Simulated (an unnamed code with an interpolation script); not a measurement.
# Density of states of PbO: LDA and G₀W₀

PbO in the orthorhombic space group Pbcm; a = 5.876 Å, b = 5.476 Å and c = 4.743 Å. LDA levels and G₀W₀ quasiparticle levels, both computed with an electronic-structure code and interpolated to a dense mesh through Wannier functions; each level is drawn as a Gaussian (σ = 0.33 eV), and only the bands next to the gap are shown, the empty ones as far up as the interpolation can be trusted.

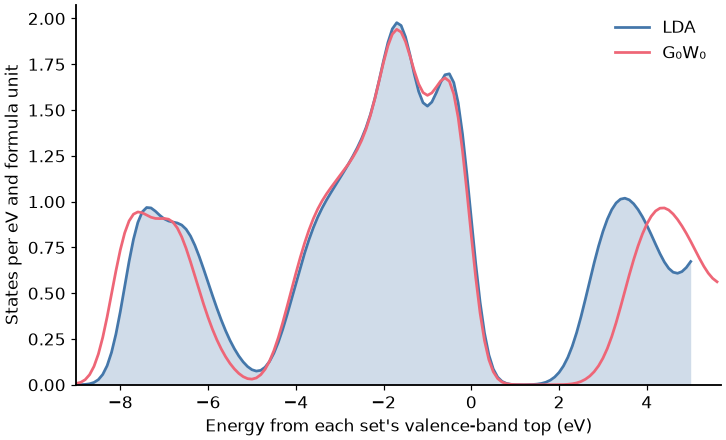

The quasiparticle correction widens the gap from 2.03 to 2.74 eV. Spin–orbit coupling is left out. It splits the 6p states of Pb by over 1 eV, which narrows such gaps, often by several tenths of an eV. Basis and mesh are finite, so the G₀W₀ gap isn't fully converged. It also depends on the LDA levels that it starts from.

Measured cost of this study's runs, whether or not they are used above (LDA, PbO, 8 atoms, k-mesh 4×4×4, cutoff 420 eV), all on 1 × NVIDIA H100 80GB HBM3 (shared by up to 6 runs) with 3 threads of AMD EPYC 7R13 (Zen 3), shared host:

| run | empty bands | screening cutoff | frequencies | wall time |
| --- | --- | --- | --- | --- |
| SCF and Wannier overlaps | – | – | – | 30 s |
| G0W0 | 636 | 150 eV | contour deformation | 3.2 min |
